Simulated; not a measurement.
# Atoms in KI

KI, cubic, space group Fm3̄m (No. 225), a = 7.176 Å. Cell and atoms were relaxed with PBE.

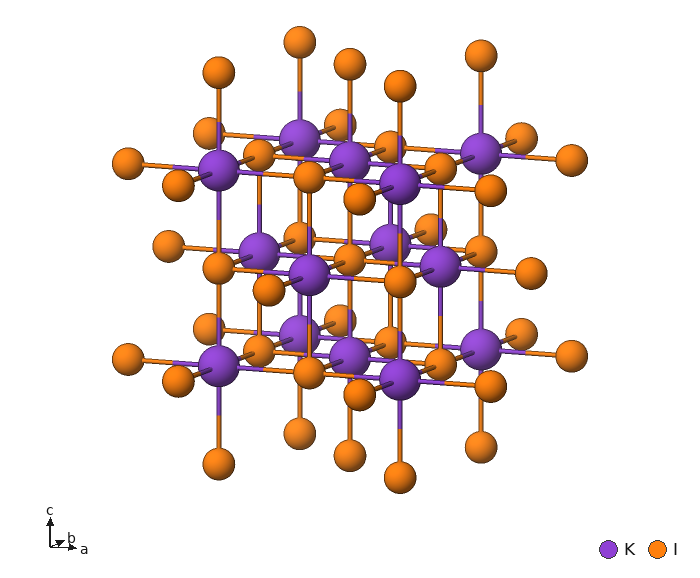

Atoms beyond the cell are drawn where they complete the neighbours of those inside.

Each K has six I neighbours, 3.59 Å away, at the corners of a regular octahedron. The KI₆ octahedra share edges and corners with one another. Each I is bound to six K. The bonds link all atoms into one three-dimensional net.

The conventional cell holds 4 formula units in 369.6 Å³, which makes a density of 2.98 g/cm³.

Measured cost: 2.4 s on 4 threads of Arm Neoverse V2, shared host (cell relaxation, PBE, KI, 2 atoms, k-mesh 6×6×6, cutoff 420 eV).
